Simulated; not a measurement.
**BH7NPSi: a spread of methods and bases**

Aim: run BH7NPSi under a spread of inputs, and see what each costs and gives.

The runs use an electronic-structure code, Gaussian basis; the settings change from run to run.

## 1. The geometry

The geometry comes from an earlier relaxation with PBE0-D4 in a triple-zeta def2 set; it is a stationary point, not always the lowest conformer.

SMILES `B[SiH](N)P`, 11 atoms, charge 0, spin multiplicity 1.

Atoms are counted from 1 here; the program's logs count them from 0.

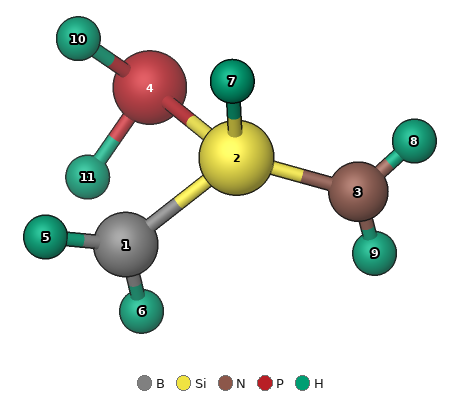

The geometry (boron grey, silicon yellow, nitrogen brown, phosphorus red, hydrogen teal); atoms are numbered from 1 in the order of the file.

## 2. revPBE0/def2-mTZVPP

Options: density fitting with cc-pVTZ-jkfit, a grid of angular degree 23.

Input file in.yaml:

```yaml
crystal:
  periodic: [false, false, false]
  atoms:
    - {symbol: B, position_ang: [-0.717732, 1.155314, -0.314324]}
    - {symbol: Si, position_ang: [0.636340, 0.006708, 0.458142]}
    - {symbol: N, position_ang: [0.333676, -0.927909, 1.852989]}
    - {symbol: P, position_ang: [-0.044927, -0.869591, -1.577097]}
    - {symbol: H, position_ang: [-0.423913, 2.084362, -1.004016]}
    - {symbol: H, position_ang: [-1.860593, 0.969659, -0.002323]}
    - {symbol: H, position_ang: [2.093724, 0.222398, 0.316831]}
    - {symbol: H, position_ang: [0.899265, -1.723468, 2.097724]}
    - {symbol: H, position_ang: [-0.598735, -0.999202, 2.224683]}
    - {symbol: H, position_ang: [0.865817, -0.087957, -2.333862]}
    - {symbol: H, position_ang: [-1.117422, 0.112684, -1.698247]}
basis:
  gaussian: {orbitals: def2-mTZVPP, fitting: {mean_field: cc-pVTZ-jkfit}, final_grid: {core_spheres: 8, valence_spheres: 7, degree: 23}}
hamiltonian: {xc: {name: revPBE0}}
output: {forces: true}
```

Started as:

```console
$ dft run in.yaml --threads 2 --pin off --events-out ev --progress --plain --max-ram 4352MiB
```

The log of the run, shortened:

```text
Functional definition: revPBE0
  name "revPBE0"
  cite "Zhang & Yang, Phys. Rev. Lett. 80, 890 (1998) doi:10.1103/PhysRevLett.80.890"
  cite "Adamo & Barone, J. Chem. Phys. 110, 6158 (1999) doi:10.1063/1.478522"
  cite "Perdew, Burke & Ernzerhof, Phys. Rev. Lett. 77, 3865 (1996) doi:10.1103/PhysRevLett.77.3865"
[...]
610 factors; integrals over basis functions are off by at most 2.5e-1 eV
[...]
mean field -19443.72796724 eV, -714.5438233639 hartree, gradient 1.5e-5 eV, S^2 0.000000; 0 other end points of the search recorded, 0 dependent functions left out
[...]
reference -19443.72800614 eV, -714.5438247935 hartree; 24, 24 occupied and 108, 108 virtual orbitals, 610 factors
Total energy: -19443.72800614 eV, -714.5438247935 hartree
Atom 0 at    -0.717732     1.155314    -0.314324 Å, force    -0.114144     0.148891     0.010137 eV/Å
Atom 1 at     0.636340     0.006708     0.458142 Å, force     0.187158     0.134560    -0.083203 eV/Å
Atom 2 at     0.333676    -0.927909     1.852989 Å, force    -0.012272    -0.083921     0.264076 eV/Å
Atom 3 at    -0.044927    -0.869591    -1.577097 Å, force    -0.022873    -0.160743    -0.162855 eV/Å
Atom 4 at    -0.423913     2.084362    -1.004016 Å, force     0.005276     0.027793     0.004940 eV/Å
Atom 5 at    -1.860593     0.969659    -0.002323 Å, force    -0.017915     0.021180     0.015426 eV/Å
Atom 6 at     2.093724     0.222398     0.316831 Å, force     0.014832     0.004949     0.005192 eV/Å
Atom 7 at     0.899265    -1.723468     2.097724 Å, force     0.004343    -0.056018     0.015370 eV/Å
Atom 8 at    -0.598735    -0.999202     2.224683 Å, force    -0.040368    -0.033953     0.018113 eV/Å
Atom 9 at     0.865817    -0.087957    -2.333862 Å, force     0.028084     0.017235    -0.036804 eV/Å
Atom 10 at    -1.117422     0.112684    -1.698247 Å, force    -0.032120    -0.019972    -0.050392 eV/Å
Dipole moment:     0.117568    -0.276540     0.200893 e Å
```

It took 1.4 s on 2 threads of Arm Neoverse V1, shared host.

Largest force 0.277 eV/Å, dipole 1.74 D.

## 3. SPW92/def2-TZVPP

This run has coordinates scaled by 1.25.

Input file in.yaml:

```yaml
crystal:
  periodic: [false, false, false]
  atoms:
    - {symbol: B, position_ang: [-0.897166, 1.444143, -0.392904]}
    - {symbol: Si, position_ang: [0.795425, 0.008385, 0.572678]}
    - {symbol: N, position_ang: [0.417096, -1.159886, 2.316237]}
    - {symbol: P, position_ang: [-0.056159, -1.086989, -1.971371]}
    - {symbol: H, position_ang: [-0.529891, 2.605453, -1.255019]}
    - {symbol: H, position_ang: [-2.325741, 1.212074, -0.002904]}
    - {symbol: H, position_ang: [2.617155, 0.277998, 0.396038]}
    - {symbol: H, position_ang: [1.124081, -2.154335, 2.622155]}
    - {symbol: H, position_ang: [-0.748419, -1.249002, 2.780854]}
    - {symbol: H, position_ang: [1.082271, -0.109946, -2.917328]}
    - {symbol: H, position_ang: [-1.396778, 0.140855, -2.122809]}
basis:
  gaussian: {orbitals: def2-TZVPP}
hamiltonian: {xc: {name: SPW92}}
output: {forces: true}
```

Launched as before.

The log of the run, shortened:

```text
Functional definition: SPW92
  name "SPW92"
  cite "Dirac, Proc. Camb. Phil. Soc. 26, 376 (1930) doi:10.1017/S0305004100016108"
  cite "Slater, Phys. Rev. 81, 385 (1951) doi:10.1103/PhysRev.81.385"
  cite "Perdew & Wang, Phys. Rev. B 45, 13244 (1992) doi:10.1103/PhysRevB.45.13244"
[...]
1312 factors; their error is unknown
[...]
mean field -19352.72567218 eV, -711.1995507040 hartree, gradient 1.2e-5 eV, S^2 0.000000; 0 other end points of the search recorded, 0 dependent functions left out
[...]
reference -19352.72571938 eV, -711.1995524385 hartree; 24, 24 occupied and 220, 220 virtual orbitals, 1312 factors
Total energy: -19352.72571938 eV, -711.1995524385 hartree
Atom 0 at    -0.897166     1.444143    -0.392904 Å, force    -0.634190     0.176538    -0.263739 eV/Å
Atom 1 at     0.795425     0.008385     0.572678 Å, force    -0.784199    -0.880781     0.375406 eV/Å
Atom 2 at     0.417096    -1.159886     2.316237 Å, force    -0.589045    -1.230500     0.154780 eV/Å
Atom 3 at    -0.056159    -1.086989    -1.971371 Å, force     0.375730     3.957179    -0.286276 eV/Å
Atom 4 at    -0.529891     2.605453    -1.255019 Å, force    -0.626311    -2.760482     1.945780 eV/Å
Atom 5 at    -2.325741     1.212074    -0.002904 Å, force     3.281823     0.352618    -0.854660 eV/Å
Atom 6 at     2.617155     0.277998     0.396038 Å, force    -2.750270    -0.534515     0.374182 eV/Å
Atom 7 at     1.124081    -2.154335     2.622155 Å, force    -2.976924     3.769628    -1.507596 eV/Å
Atom 8 at    -0.748419    -1.249002     2.780854 Å, force     4.560460     0.122304    -2.191491 eV/Å
Atom 9 at     1.082271    -0.109946    -2.917328 Å, force    -1.988157    -1.523374     1.688159 eV/Å
Atom 10 at    -1.396778     0.140855    -2.122809 Å, force     2.131082    -1.448616     0.565454 eV/Å
Dipole moment:     0.085854    -0.179155     0.208078 e Å
```

Wall time 2.7 s (2 threads of Arm Neoverse V1, shared host); peak memory 0.28 GiB.

Largest force 5.061 eV/Å, dipole 1.38 D.

## 4. B2GP-PLYP/def2-TZVPD

Set apart from the defaults: atoms shaken by 0.08 Å, a point charge of 2.00 e beside it.

Input file in.yaml:

```yaml
crystal:
  periodic: [false, false, false]
  atoms:
    - {symbol: B, position_ang: [-0.873888, 1.090773, -0.367315]}
    - {symbol: Si, position_ang: [0.685050, 0.140619, 0.512077]}
    - {symbol: N, position_ang: [0.389996, -1.042111, 1.910870]}
    - {symbol: P, position_ang: [0.104396, -0.845974, -1.516842]}
    - {symbol: H, position_ang: [-0.334785, 2.077010, -1.006500]}
    - {symbol: H, position_ang: [-1.811577, 1.164350, 0.153697]}
    - {symbol: H, position_ang: [2.166338, 0.229570, 0.246626]}
    - {symbol: H, position_ang: [0.985565, -1.741547, 2.153298]}
    - {symbol: H, position_ang: [-0.656711, -0.964763, 2.211232]}
    - {symbol: H, position_ang: [0.987660, 0.073878, -2.349351]}
    - {symbol: H, position_ang: [-1.136862, 0.071621, -1.712736]}
basis:
  gaussian: {orbitals: def2-TZVPD, point_charges: [{charge: 2.00, position_ang: [6.429, -0.816, -0.858]}]}
hamiltonian: {xc: {name: B2GP-PLYP}}
```

Same command.

The log of the run, shortened:

```text
Functional definition: B2GP-PLYP
  name "B2GP-PLYP"
  cite "Karton, Tarnopolsky, Lamère, Schatz & Martin, J. Phys. Chem. A 112, 12868 (2008) doi:10.1021/jp801805p"
  cite "Becke, Phys. Rev. A 38, 3098 (1988) doi:10.1103/PhysRevA.38.3098"
  cite "Lee, Yang & Parr, Phys. Rev. B 37, 785 (1988) doi:10.1103/PhysRevB.37.785"
[...]
1531 factors; integrals over basis functions are off by at most 9.8e-4 eV
[...]
mean field -19427.97112588 eV, -713.9647701244 hartree, gradient 3.6e-6 eV, S^2 0.000000; 0 other end points of the search recorded, 0 dependent functions left out
12 core orbitals not correlated: weight in the atoms' cores, before any rotation towards them, 1.000 or more for the frozen orbitals, at most 0.000 for the correlated occupied ones
reference -19427.97126744 eV, -713.9647753265 hartree; 12, 12 occupied and 199, 199 virtual orbitals, 1531 factors
second order -19.40186549 eV of doubles, -0.00000000 eV of singles
Total energy: -19434.95593902 eV, -714.2214572726 hartree
```

Wall time 11 s (2 threads of Arm Neoverse V1, shared host); peak memory 0.63 GiB.

## 5. r2SCAN/pcseg-2

Options: coordinates scaled by 0.92, a grid of angular degree 23.

Input file in.yaml:

```yaml
crystal:
  periodic: [false, false, false]
  atoms:
    - {symbol: B, position_ang: [-0.660314, 1.062889, -0.289178]}
    - {symbol: Si, position_ang: [0.585433, 0.006171, 0.421491]}
    - {symbol: N, position_ang: [0.306982, -0.853676, 1.704750]}
    - {symbol: P, position_ang: [-0.041333, -0.800024, -1.450929]}
    - {symbol: H, position_ang: [-0.390000, 1.917613, -0.923694]}
    - {symbol: H, position_ang: [-1.711746, 0.892087, -0.002138]}
    - {symbol: H, position_ang: [1.926226, 0.204606, 0.291484]}
    - {symbol: H, position_ang: [0.827324, -1.585590, 1.929906]}
    - {symbol: H, position_ang: [-0.550836, -0.919265, 2.046709]}
    - {symbol: H, position_ang: [0.796552, -0.080920, -2.147153]}
    - {symbol: H, position_ang: [-1.028029, 0.103669, -1.562387]}
basis:
  gaussian: {orbitals: pcseg-2, final_grid: {core_spheres: 8, valence_spheres: 7, degree: 23}}
hamiltonian: {xc: {name: r2SCAN}}
output: {forces: true}
```

Same command.

The log of the run, shortened:

```text
Functional definition: r2SCAN
  name "r2SCAN"
  cite "Furness, Kaplan, Ning, Perdew & Sun, J. Phys. Chem. Lett. 11, 8208 (2020) doi:10.1021/acs.jpclett.0c02405"
  cite "Furness, Kaplan, Ning, Perdew & Sun, J. Phys. Chem. Lett. 11, 9248 (2020) doi:10.1021/acs.jpclett.0c03077"
  parent r2scan
[...]
1216 factors; their error is unknown
[...]
mean field -19443.64975066 eV, -714.5409489577 hartree, gradient 8.9e-5 eV, S^2 0.000000; 0 other end points of the search recorded, 0 dependent functions left out
[...]
reference -19443.64976874 eV, -714.5409496221 hartree; 24, 24 occupied and 202, 202 virtual orbitals, 1216 factors
Total energy: -19443.64976874 eV, -714.5409496221 hartree
Atom 0 at    -0.660314     1.062889    -0.289178 Å, force    -0.381457     0.464666    -0.425343 eV/Å
Atom 1 at     0.585433     0.006171     0.421491 Å, force     1.515007     1.591975    -0.716381 eV/Å
Atom 2 at     0.306982    -0.853676     1.704750 Å, force     0.558156     0.665912     1.675318 eV/Å
Atom 3 at    -0.041333    -0.800024    -1.450929 Å, force    -0.582780    -4.263329    -0.431773 eV/Å
Atom 4 at    -0.390000     1.917613    -0.923694 Å, force     0.576777     2.275945    -1.553108 eV/Å
Atom 5 at    -1.711746     0.892087    -0.002138 Å, force    -2.636393    -0.305204     0.775538 eV/Å
Atom 6 at     1.926226     0.204606     0.291484 Å, force     2.829586     0.498118    -0.354115 eV/Å
Atom 7 at     0.827324    -1.585590     1.929906 Å, force     2.693732    -3.752103     1.365355 eV/Å
Atom 8 at    -0.550836    -0.919265     2.046709 Å, force    -4.382033    -0.313157     1.975496 eV/Å
Atom 9 at     0.796552    -0.080920    -2.147153 Å, force     2.014816     1.561388    -1.761371 eV/Å
Atom 10 at    -1.028029     0.103669    -1.562387 Å, force    -2.205411     1.575789    -0.549616 eV/Å
Dipole moment:     0.094418    -0.304362     0.181473 e Å
```

Wall time 3.9 s (2 threads of Arm Neoverse V1, shared host); peak memory 0.26 GiB.

Largest force 4.817 eV/Å, dipole 1.76 D.

## 6. LC-wPBE/def2-mTZVPP

This run has multiplicity 3, restricted open-shell orbitals.

Input file in.yaml:

```yaml
crystal:
  periodic: [false, false, false]
  atoms:
    - {symbol: B, position_ang: [-0.717732, 1.155314, -0.314324]}
    - {symbol: Si, position_ang: [0.636340, 0.006708, 0.458142]}
    - {symbol: N, position_ang: [0.333676, -0.927909, 1.852989]}
    - {symbol: P, position_ang: [-0.044927, -0.869591, -1.577097]}
    - {symbol: H, position_ang: [-0.423913, 2.084362, -1.004016]}
    - {symbol: H, position_ang: [-1.860593, 0.969659, -0.002323]}
    - {symbol: H, position_ang: [2.093724, 0.222398, 0.316831]}
    - {symbol: H, position_ang: [0.899265, -1.723468, 2.097724]}
    - {symbol: H, position_ang: [-0.598735, -0.999202, 2.224683]}
    - {symbol: H, position_ang: [0.865817, -0.087957, -2.333862]}
    - {symbol: H, position_ang: [-1.117422, 0.112684, -1.698247]}
basis:
  gaussian: {orbitals: def2-mTZVPP}
magnetization: {spin_polarized: false, initial_magnetization: 2}
hamiltonian: {xc: {name: LC-wPBE}}
output: {forces: true}
```

Same command.

The log of the run, shortened:

```text
Functional definition: LC-wPBE
  name "LC-wPBE"
  cite "Vydrov & Scuseria, J. Chem. Phys. 125, 234109 (2006) doi:10.1063/1.2409292"
  cite "Heyd & Scuseria, J. Chem. Phys. 120, 7274 (2004) doi:10.1063/1.1668634"
  cite "Ernzerhof & Perdew, J. Chem. Phys. 109, 3313 (1998) doi:10.1063/1.476928"
  cite "Perdew, Burke & Ernzerhof, Phys. Rev. Lett. 77, 3865 (1996) doi:10.1103/PhysRevLett.77.3865"
  parent pbe
[...]
1225 factors; their error is unknown
500 factors; integrals over basis functions are off by at most 1.8e-5 eV
[...]
mean field -19436.61136649 eV, -714.2822931100 hartree, gradient 3.8e-5 eV, S^2 2.000000; 4 other end points of the search recorded, 0 dependent functions left out
[...]
reference -19436.61136650 eV, -714.2822931103 hartree; 25, 23 occupied and 107, 109 virtual orbitals, 1225 factors
Total energy: -19436.61136650 eV, -714.2822931103 hartree
[...]
Atom 1 at     0.636340     0.006708     0.458142 Å, force     0.061650    -0.326388     0.463800 eV/Å
Atom 2 at     0.333676    -0.927909     1.852989 Å, force    -0.036561     0.218001    -0.470040 eV/Å
Atom 3 at    -0.044927    -0.869591    -1.577097 Å, force     0.227282    -1.335227    -1.425830 eV/Å
Atom 4 at    -0.423913     2.084362    -1.004016 Å, force     0.222675     0.169511     0.319939 eV/Å
Atom 5 at    -1.860593     0.969659    -0.002323 Å, force     0.154747    -0.073477     0.438018 eV/Å
Atom 6 at     2.093724     0.222398     0.316831 Å, force    -0.038666    -0.121663     0.005379 eV/Å
Atom 7 at     0.899265    -1.723468     2.097724 Å, force     0.181703     0.079585     0.153173 eV/Å
Atom 8 at    -0.598735    -0.999202     2.224683 Å, force    -0.116099    -0.015124    -0.035846 eV/Å
Atom 9 at     0.865817    -0.087957    -2.333862 Å, force    -0.134458    -0.021415     0.130280 eV/Å
Atom 10 at    -1.117422     0.112684    -1.698247 Å, force     0.460415    -1.000554    -0.242146 eV/Å
Dipole moment:     0.293086    -0.652341     0.157901 e Å
```

Run time: 8 s. Hardware: 2 threads of Arm Neoverse V1, shared host; peak memory 0.31 GiB.

Largest force 2.701 eV/Å, dipole 3.52 D.

(Part 1 of 2 ends here.)
